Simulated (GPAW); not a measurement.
Two runs on Sr2TaGaO6 (I4/m).

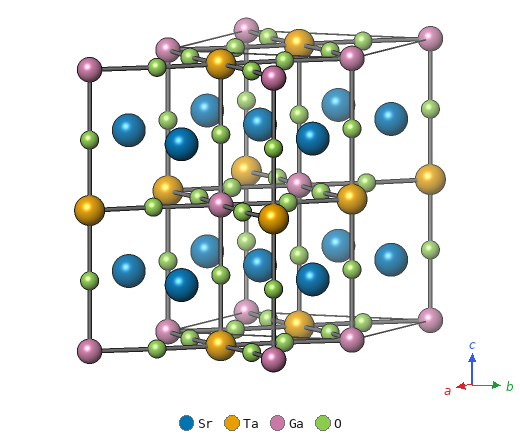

The structure (strontium blue, tantalum orange, gallium pink, oxygen green). 2×1×1 conventional cells are drawn. Some periodic images of atoms are drawn too.

```
Sr Ta Ga O
1.0
    -2.78769    2.78769    3.94745
     2.78770   -2.78769    3.94745
     2.78769    2.78769   -3.94745
Sr Ta Ga O
2 1 1 6
Direct
  0.75000 0.25000 0.50000
  0.25000 0.75000 0.50000
  0.50000 0.50000 0.00000
  0.00000 0.00000 0.00000
  0.24990 0.24990 0.00000
  0.75010 0.75010 0.00000
  0.23270 0.26710 0.49980
  0.26710 0.76730 0.03440
  0.76730 0.73290 0.50020
  0.73290 0.23270 0.96560
```

The cell and positions come from the Crystallography Open Database and are kept as given unless a step says otherwise. Spin-orbit coupling is left out unless a run names it.

The first (GPAW, G0W0 on LDA, PAW, 4×4×4 mesh, 262 bands, screening to 96 eV, Godby-Needs plasmon pole) moved the gap on the mesh from 3.94 eV to 5.97 eV.

What gap does the second give (GPAW, one-shot PBE0 on LDA, PAW, 4×4×4 mesh, static)?

6.83 eV, that is +0.86 eV from the first. A hybrid holds a fixed share of exchange, and no screening is computed.

Measured cost of this study's runs, whether or not they are used above (GPAW, Sr2TaGaO6, 10 atoms, cutoff 600 eV), all on 4 MPI ranks of Intel Xeon Platinum 8488C (Sapphire Rapids), shared host:

| run | level | k-mesh | bands | screening cutoff | frequencies | wall time |
| --- | --- | --- | --- | --- | --- | --- |
| SCF | LDA | 6×6×6 | – | – | – | 1.9 min |
| states at fixed density | LDA | 4×4×4 | 573 | – | – | 3.4 min |
| G0W0 | LDA | 4×4×4 | 262 | 96 eV | plasmon pole | 7.5 min |
| hybrid levels | PBE0 on LDA | 4×4×4 | – | – | – | 7.4 s |

Each time is that of one step. Some steps read the files of earlier runs, which need not all be listed here.

[Paths, hosts, dates, memory and timing lines, banners, echoed tables and standing remarks are left out of the program output.]

[Logs are printed without paths, hosts, clocks, repeated set-up lines and the standing remarks that a program may print on its own settings, such as how far it seeks lower states.]

[Runs of the session that timed out or met a known fault of the program may be left out.]

[Hosts, paths, dates, database ids (printed as entryN), source tags and the programs' standing remarks are cut or masked in the printed files.]
